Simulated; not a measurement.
# Ge$_{5}$H$_{3}$: geometry relaxation (part 1 of 2)

Ge$_{5}$H$_{3}$ (slab, 8 atoms in the cell), computed with DFT RPBE, scalar-relativistic, plane waves, PAW, no spin polarisation.

The structure derives from an entry of the Crystallography Open Database. The input holds or restrains some coordinates. Forces given for the steps count only the free coordinates. Figures and captions count atoms from 1; the log counts them from 0 in places.

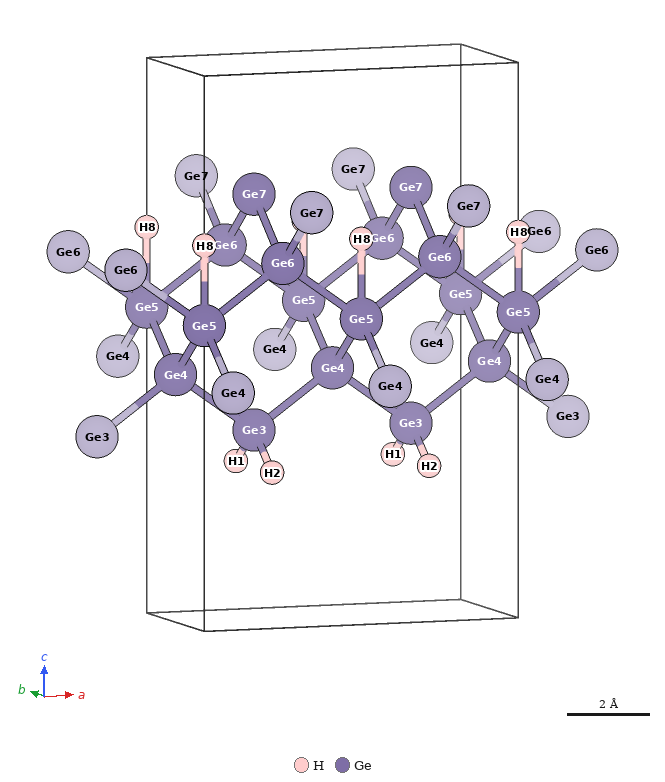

Figure 1. The input geometry (ball-and-stick view of the 2 × 1 repeat of the cell, with the vacuum cut short, seen slightly off an axis; neighbours outside the cell are drawn fainter; atoms are numbered from 1 in the order of the input). An atom can appear more than once, as a periodic image.

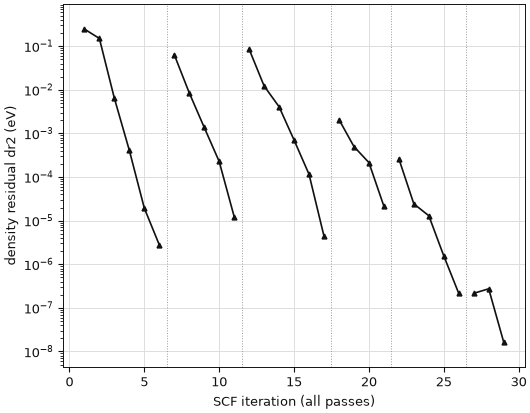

Figure 2. Convergence of the self-consistent field: density residual dr2 against the SCF iteration. The dotted lines part the SCF passes of the relaxation: geometry steps, rejected trials and re-solves on a re-selected basis. The 6 passes take 3 to 6 iterations each, 29 in all.

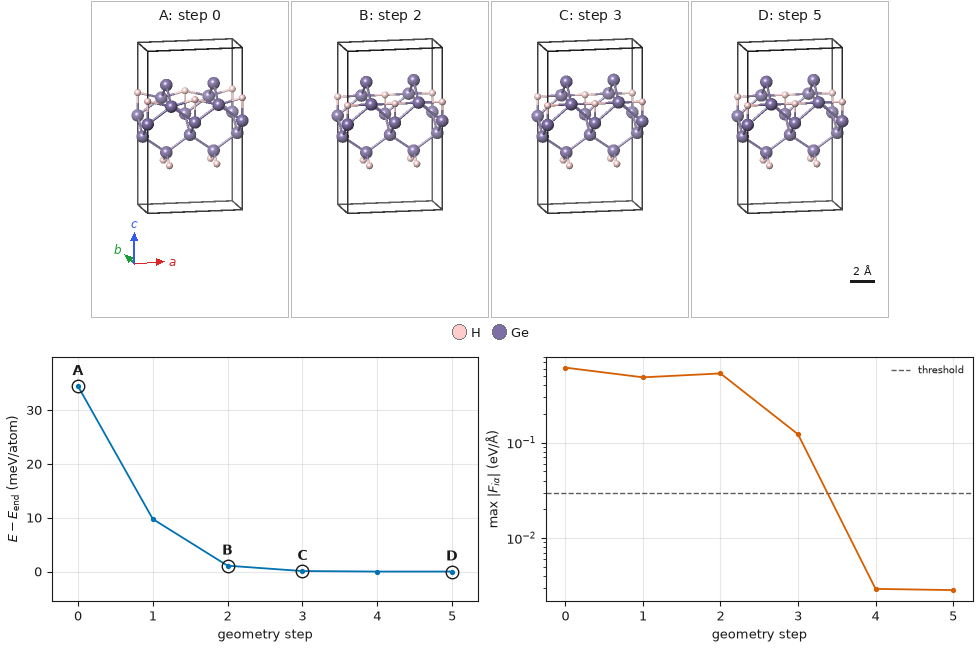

Figure 3. Frames of the restrained relaxation (ball-and-stick view of the 2 × 1 repeat of the cell, with the vacuum cut short, seen slightly off an axis) above the curves, on which the letters mark them (the first geometry is step 0 here and step 1 in the log).

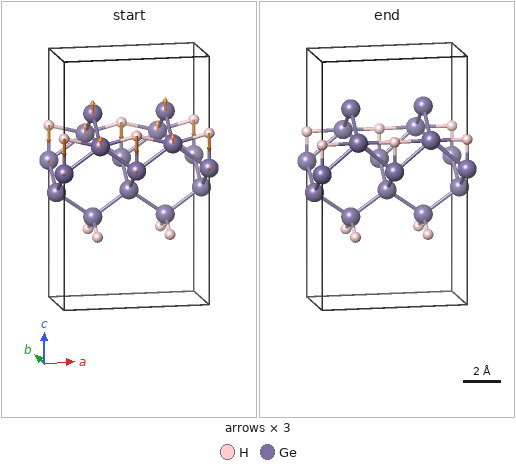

Figure 4. Before (left) and after (right) the restrained relaxation, at one scale (ball-and-stick view of the 2 × 1 repeat of the cell, with the vacuum cut short, seen slightly off an axis). The orange arrows give the displacements, magnified 3 times. The largest move is that of H8, 0.36 Å. By element the largest moves are H 0.36 Å, Ge 0.27 Å. The cell stays as it was. Distances before and after: Ge5–H8 1.980 → 1.676 Å, Ge5–Ge6 2.518 → 2.671 Å, Ge6–H8 2.122 → 2.056 Å, Ge6–Ge7 2.536 → 2.577 Å. Among the angles that change: Ge6–H8–Ge6 151.3° → 178.4°, H8–Ge6–H8 151.3° → 178.4°, Ge5–Ge6–H8 159.1° → 139.5°. Over 5 geometry steps the energy falls by 34.4 meV per atom. The largest force component goes from 0.61 to 0.0028 eV/Å. (Atoms are counted from 1 in the order of the input.)

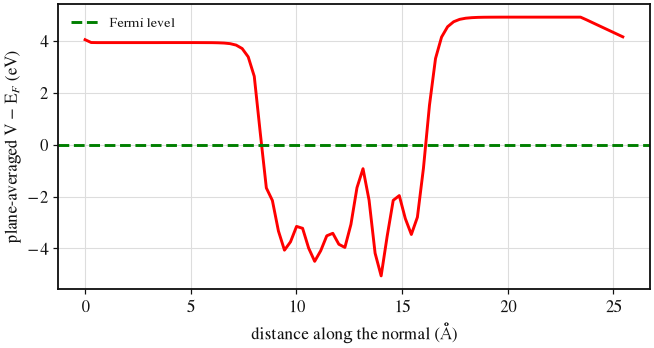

Figure 5. Plane average of the electrostatic potential energy of an electron across the cell, from the Fermi level. The vacuum level lies 4.91 eV above the Fermi level on the upper side and 3.93 eV on the lower.

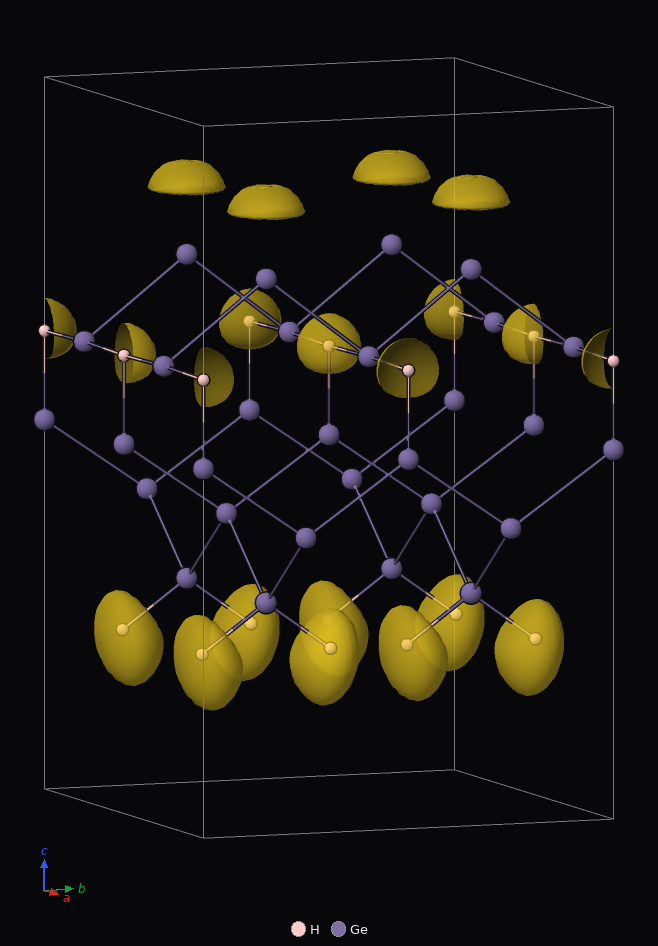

Figure 6. Isosurface of the ELF at 0.85 (yellow), seen slightly off an axis. Only the valence region is drawn (cores and ρ < 0.01 e/Å³ removed). Sticks mark near contacts. Values along the shortest contacts: Ge–H (1.58 Å): the ELF climbs to about 1 towards the hydrogen, as it does in any bond to H. The fields are those of the smooth PAW valence density.

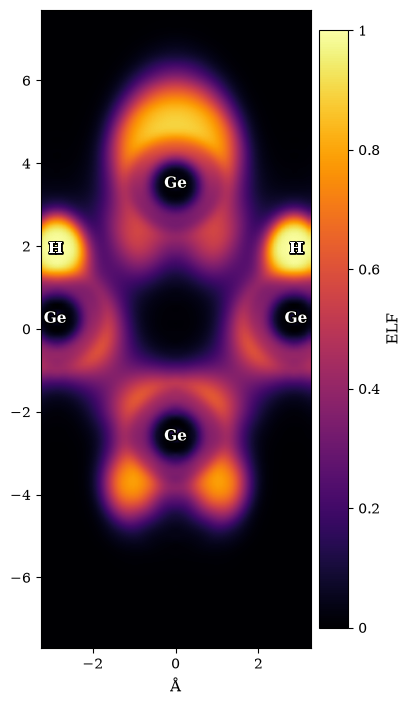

Figure 7. Electron localisation function on the (110) plane of the calculation cell, a cut from vacuum to vacuum. Atoms in the plane: Ge and H. Ge–H (1.68 Å): the ELF climbs to about 1 towards the hydrogen.

These pictures come from the run below.

### The input
```yaml
crystal:
  lattice:
    - [4.1116014166, 0.0, 0.0]
    - [0.0, 4.1116014166, 0.0]
    - [0.0, 0.0, 25.7269744864]
  atoms:
    - { symbol: H, position: [0.5, 0.8137633903, 0.3303925226] }
    - { symbol: H, position: [0.5, 0.1862366097, 0.3303925226] }
    - { symbol: Ge, position: [0.5, 0.5, 0.3658530467] }
    - { symbol: Ge, position: [0.0, 0.5, 0.4223568002] }
    - { symbol: Ge, position: [0.0, 0.0, 0.4783963014] }
    - { symbol: Ge, position: [0.5, 0.0, 0.5349394988] }
    - { symbol: Ge, position: [0.5, 0.5, 0.5926821143] }
    - { symbol: H, position: [0.0, 1.0, 0.5553671941] }
basis:
  ecutwfc: 420
kpoints:
  mp_grid: { grid: [7, 7, 1] }
hamiltonian:
  xc: rpbe
scf:
  occupations: { method: gaussian, width: 0.1 }
output:
  forces: true
  eigenvalues: true
  write_density: true
  write_potential: true
  elf: true
  volumetric_format: npy
relax:
  adjacent_minimum: "off"
  f_tol: 0.03
  max_steps: 70
  constraints: [{ sites: [0, 1, 2, 3] }]
efield:
  axis: 3
  dipole_correction: true
```

Launch command:
```bash
dft run input.yaml --threads 1 --pin off --max-ram 2560MiB --backend cpu --events-out ev --progress --plain --runs-dir out
```

### Output
```
Engine: dft, x86_64-unknown-linux-gnu
Pseudopotentials: kind: paw
Pseudopotential: H, paw, valence charge 1, recommended cutoff 420 eV (normal), H.paw
Pseudopotential: Ge, paw, valence charge 14, recommended cutoff 420 eV (normal), Ge.paw
Functional definition: RPBE
  parameter kappa = 0.804
  parameter beta = 0.06672455060314922
  exchange = rpbe_x(kappa = kappa, mu = beta*pi^2/3)
  correlation = pbe_c(beta = beta)
Crystal: 8 atoms, lattice volume = 434.921 Å³
Basis set: ecut = 420 eV, 8469 PW (Γ), exchange–correlation on 60×60×360 points (8 copies of the dense FFT grid, shifted against one another)
Bands: 45, of which v1, the nominal top of the filled ones, is band 37 counted from 1 (36 counted from 0)
Symmetry: 4 space group operations
Space group: Pmm2 (ITA 25), of the structure as read, at distance tolerance 7.6e-5 Å
k-points: 16 of 49
Non-local potential: H, projectors of the file, l = 0: 2, l = 1: 1
Non-local potential: Ge, projectors of the file, l = 0: 2, l = 1: 2, l = 2: 3, l = 3: 1
PAW form: soft (Blöchl's): semilocal exchange-correlation on the pseudo side does not see the compensation charge
PAW frozen core: Ge, regenerated for the run's functional, and the local potential with it (the file was generated under x = pbe(κ = 0.804, μ = 0.2195149727645171), c = pbe(β = 0.06672455060314922))
PAW one-centre angular grid: H, 110 points (default); XC on 64 Gauss nodes
PAW one-centre angular grid: Ge, 590 points (default); XC on 64 Gauss nodes
Initial density: superposition of atomic densities (neutral atoms: chi_scale 0, normalization atom), corrected by the library's trained network
Initial wavefunctions: pseudopotential atomic-orbital guess
Functional: x = rpbe, c = pbe(β = 0.06672455060314922)
SCF iter   1: F=—  HF=-21548.045699 eV  |F-HF|=—  |Δ(HF+E_count)|=         —  Δρ=3.97e-3  dr2=2.48e-1  ethr=1.77e-3  p=-0.038 e·Å  D=-1.58e-2 V/Å  ΔV_dip=0.41 eV  dr2_dipole=7.32e-3  V_vac-E_F(+/−)=4.58/4.18 eV  ⟨swp⟩=7.1  Hψ=2890  notcnv=0
efield: sawtooth ramp at fractional position 0.9115 (placed from the atoms, in the widest stretch of the axis that holds none; the zero of the levels goes with the place), width 0.1000; the density the first Hamiltonian is built on has a dipole p = -0.038 e·Å; the dipole correction subtracts the counter field D = -1.58e-2 V/Å, which shifts the + side's vacuum level by +0.41 eV against the − side's; the planar-averaged density in the ramp window peaks in size at 1.2e-5 e/Å³
preconditioner: auto → LDOS  [insulator: Δε(μ)=0.154 eV  Ē_g=21.504 eV  σ=0.100 eV  W_gap=0.64  n_scr=60 (ndim 8)  ℏωp=15.2 eV  f_vac=0.643  D(μ)=0.98/eV (n_scr^D=4)  ε∞_Penn≈1.5  β→1.0]
SCF iter   2: F=—  HF=-21548.019955 eV  |F-HF|=—  |Δ(HF+E_count)|=   2.57e-2  Δρ=2.38e-3  dr2=1.51e-1  ethr=3.40e-4  p=-0.052 e·Å  D=-2.16e-2 V/Å  ΔV_dip=0.56 eV  dr2_dipole=1.68e-2  V_vac-E_F(+/−)=5.17/4.61 eV  ⟨swp⟩=4.0  Hψ=1615  notcnv=0  defer=49
SCF iter   3: F=—  HF=-21547.996174 eV  |F-HF|=—  |Δ(HF+E_count)|=   2.38e-2  Δρ=5.94e-4  dr2=6.42e-3  ethr=2.07e-4  p=-0.074 e·Å  D=-3.07e-2 V/Å  ΔV_dip=0.79 eV  dr2_dipole=4.71e-4  V_vac-E_F(+/−)=5.05/4.26 eV  ⟨swp⟩=2.8  Hψ=1024  notcnv=0  defer=49
SCF iter   4: F=—  HF=-21547.995414 eV  |F-HF|=—  |Δ(HF+E_count)|=   7.60e-4  Δρ=1.90e-4  dr2=4.10e-4  ethr=8.79e-6  p=-0.071 e·Å  D=-2.95e-2 V/Å  ΔV_dip=0.76 eV  dr2_dipole=1.36e-6  V_vac-E_F(+/−)=5.09/4.33 eV  ⟨swp⟩=2.3  Hψ=1102  notcnv=0  defer=48
iter 5 did not close the SCF: its close was put off for the readings that it lacked (scf_convergence_deferred on its scf_iter line)
SCF iter   5: F=-21547.995422 eV  HF=-21547.995412 eV  |F-HF|=9.97e-6  |Δ(HF+E_count)|=   2.00e-6  Δρ=5.77e-5  dr2=1.94e-5  ethr=5.62e-7  p=-0.074 e·Å  D=-3.06e-2 V/Å  ΔV_dip=0.79 eV  dr2_dipole=6.63e-7  V_vac-E_F(+/−)=5.10/4.31 eV  ⟨swp⟩=2.0  Hψ=843  notcnv=0  defer=48
SCF iter   6: F=-21547.995429 eV  HF=-21547.995430 eV  |F-HF|=4.98e-7  |Δ(HF+E_count)|=   1.81e-5  Δρ=2.28e-5  dr2=2.79e-6  ethr=2.65e-8  p=-0.074 e·Å  D=-3.07e-2 V/Å  ΔV_dip=0.79 eV  dr2_dipole=1.81e-8  V_vac-E_F(+/−)=5.10/4.32 eV  ⟨swp⟩=17.2  Hψ=6241  notcnv=0
SCF 1 converged in 6 iterations: F = -21547.995429 eV  dr2 = 2.79e-6
  greatest PAW one-centre occupation: 0.998 electrons in one spin orbital (limit 2), on the Ge atom at site 6 (counted from 0), in its partial waves of l = 2
relax step   1: F+E_penalty+E_count = -21547.99542923 eV  Δ(F+E_penalty+E_count) = +0.000e0 eV  max|allowed force component| = 6.131e-1 eV/Å  Δτ_max = 0.0000 Å  (6 SCF iters, dr2 threshold 2.25e-5 eV, accepted)
Initial density: handed on by an earlier stage of this run
Initial wavefunctions: those handed on with the density
iter 1 solved again at ethr=9.07e-5 eV; its pass at ethr=3.10e-3 eV (dr2=6.62e-2 eV) is discarded
SCF iter   1: F=—  HF=-21548.194406 eV  |F-HF|=—  |Δ(HF+E_count)|=         —  Δρ=3.90e-3  dr2=6.42e-2  ethr=9.07e-5  p=-0.074 e·Å  D=-3.06e-2 V/Å  ΔV_dip=0.79 eV  dr2_dipole=6.02e-3  V_vac-E_F(+/−)=4.92/4.13 eV  ⟨swp⟩=1.0  Hψ=2512  notcnv=0  defer=31
efield: sawtooth ramp at fractional position 0.9115 (handed on by an earlier solve), width 0.1000; the density the first Hamiltonian is built on has a dipole p = -0.074 e·Å; the dipole correction subtracts the counter field D = -3.06e-2 V/Å, which shifts the + side's vacuum level by +0.79 eV against the − side's; the planar-averaged density in the ramp window peaks in size at 1.5e-5 e/Å³
preconditioner: auto → LDOS  [insulator: Δε(μ)=0.290 eV  Ē_g=21.454 eV  σ=0.100 eV  W_gap=0.83  n_scr=60 (ndim 8)  ℏωp=15.2 eV  f_vac=0.636  D(μ)=1.38/eV (n_scr^D=6)  ε∞_Penn≈1.5  β→1.0]
SCF iter   2: F=—  HF=-21548.194026 eV  |F-HF|=—  |Δ(HF+E_count)|=   3.80e-4  Δρ=1.01e-3  dr2=8.56e-3  ethr=8.80e-5  p=-0.082 e·Å  D=-3.43e-2 V/Å  ΔV_dip=0.88 eV  dr2_dipole=4.28e-4  V_vac-E_F(+/−)=4.91/4.03 eV  ⟨swp⟩=2.0  Hψ=1090  notcnv=0  defer=31
SCF iter   3: F=—  HF=-21548.193250 eV  |F-HF|=—  |Δ(HF+E_count)|=   7.76e-4  Δρ=3.54e-4  dr2=1.38e-3  ethr=1.17e-5  p=-0.081 e·Å  D=-3.39e-2 V/Å  ΔV_dip=0.87 eV  dr2_dipole=3.76e-5  V_vac-E_F(+/−)=4.92/4.05 eV  ⟨swp⟩=2.0  Hψ=1050  notcnv=0  defer=39
SCF iter   4: F=—  HF=-21548.192954 eV  |F-HF|=—  |Δ(HF+E_count)|=   2.96e-4  Δρ=1.12e-4  dr2=2.28e-4  ethr=1.89e-6  p=-0.080 e·Å  D=-3.32e-2 V/Å  ΔV_dip=0.86 eV  dr2_dipole=4.40e-5  V_vac-E_F(+/−)=4.91/4.06 eV  ⟨swp⟩=2.0  Hψ=1045  notcnv=0  defer=46
SCF iter   5: F=-21548.192957 eV  HF=-21548.192959 eV  |F-HF|=1.58e-6  |Δ(HF+E_count)|=   4.92e-6  Δρ=4.43e-5  dr2=1.24e-5  ethr=3.22e-8  p=-0.081 e·Å  D=-3.35e-2 V/Å  ΔV_dip=0.86 eV  dr2_dipole=2.21e-7  V_vac-E_F(+/−)=4.91/4.05 eV  ⟨swp⟩=16.4  Hψ=6506  notcnv=0
SCF 2 converged in 5 iterations: F = -21548.192957 eV  dr2 = 1.24e-5
relax step   2: F+E_penalty+E_count = -21548.19295736 eV  Δ(F+E_penalty+E_count) = -1.975e-1 eV  max|allowed force component| = 4.849e-1 eV/Å  Δτ_max = 0.1990 Å  (5 SCF iters, dr2 threshold 2.35e-5 eV, accepted)
SCF iter   1: F=—  HF=-21548.273608 eV  |F-HF|=—  |Δ(HF+E_count)|=         —  Δρ=3.93e-3  dr2=8.58e-2  ethr=5.63e-4  p=-0.081 e·Å  D=-3.35e-2 V/Å  ΔV_dip=0.86 eV  dr2_dipole=1.31e-2  V_vac-E_F(+/−)=4.91/4.05 eV  ⟨swp⟩=4.5  Hψ=1990  notcnv=0  defer=52
efield: sawtooth ramp at fractional position 0.9115 (handed on by an earlier solve), width 0.1000; the density the first Hamiltonian is built on has a dipole p = -0.081 e·Å; the dipole correction subtracts the counter field D = -3.35e-2 V/Å, which shifts the + side's vacuum level by +0.86 eV against the − side's; the planar-averaged density in the ramp window peaks in size at 9.7e-6 e/Å³
preconditioner: auto → LDOS  [metal: Δε(μ)=0.053 eV  Ē_g=21.504 eV  σ=0.100 eV  W_gap=0.29  n_scr=60 (ndim 8)  ℏωp=15.2 eV  f_vac=0.634  D(μ)=1.57/eV (n_scr^D=6)  β→1.0]
SCF iter   2: F=—  HF=-21548.263887 eV  |F-HF|=—  |Δ(HF+E_count)|=   9.72e-3  Δρ=9.01e-4  dr2=1.23e-2  ethr=1.18e-4  p=-0.099 e·Å  D=-4.13e-2 V/Å  ΔV_dip=1.06 eV  dr2_dipole=2.34e-3  V_vac-E_F(+/−)=4.94/3.88 eV  ⟨swp⟩=2.0  Hψ=1067  notcnv=0  defer=53
SCF iter   3: F=—  HF=-21548.262645 eV  |F-HF|=—  |Δ(HF+E_count)|=   1.24e-3  Δρ=3.61e-4  dr2=4.10e-3  ethr=1.69e-5  p=-0.090 e·Å  D=-3.74e-2 V/Å  ΔV_dip=0.96 eV  dr2_dipole=9.43e-4  V_vac-E_F(+/−)=4.91/3.95 eV  ⟨swp⟩=2.0  Hψ=1175  notcnv=0  defer=53
SCF iter   4: F=—  HF=-21548.262363 eV  |F-HF|=—  |Δ(HF+E_count)|=   2.83e-4  Δρ=1.68e-4  dr2=7.08e-4  ethr=5.61e-6  p=-0.091 e·Å  D=-3.79e-2 V/Å  ΔV_dip=0.98 eV  dr2_dipole=1.93e-4  V_vac-E_F(+/−)=4.92/3.94 eV  ⟨swp⟩=1.8  Hψ=714  notcnv=0  defer=53
SCF iter   5: F=—  HF=-21548.262331 eV  |F-HF|=—  |Δ(HF+E_count)|=   3.12e-5  Δρ=7.49e-5  dr2=1.16e-4  ethr=9.70e-7  p=-0.093 e·Å  D=-3.86e-2 V/Å  ΔV_dip=0.99 eV  dr2_dipole=2.14e-6  V_vac-E_F(+/−)=4.91/3.92 eV  ⟨swp⟩=1.9  Hψ=735  notcnv=0  defer=53
SCF iter   6: F=-21548.262314 eV  HF=-21548.262315 eV  |F-HF|=1.18e-6  |Δ(HF+E_count)|=   1.61e-5  Δρ=1.85e-5  dr2=4.42e-6  ethr=2.01e-8  p=-0.092 e·Å  D=-3.84e-2 V/Å  ΔV_dip=0.99 eV  dr2_dipole=9.09e-7  V_vac-E_F(+/−)=4.91/3.92 eV  ⟨swp⟩=17.2  Hψ=6650  notcnv=0
SCF 3 converged in 6 iterations: F = -21548.262314 eV  dr2 = 4.42e-6
relax step   3: F+E_penalty+E_count = -21548.26231419 eV  Δ(F+E_penalty+E_count) = -6.936e-2 eV  max|allowed force component| = 5.327e-1 eV/Å  Δτ_max = 0.1951 Å  (6 SCF iters, dr2 threshold 1.47e-5 eV, accepted)
```

Time and hardware: the RPBE relaxation behind this (8 atoms in its input) took 5.2 min of wall time on one thread of Intel Xeon at 2.5 GHz (Skylake/Cascade Lake), with a peak memory of 0.66 GiB. The host was shared with other jobs. The program was a development build.
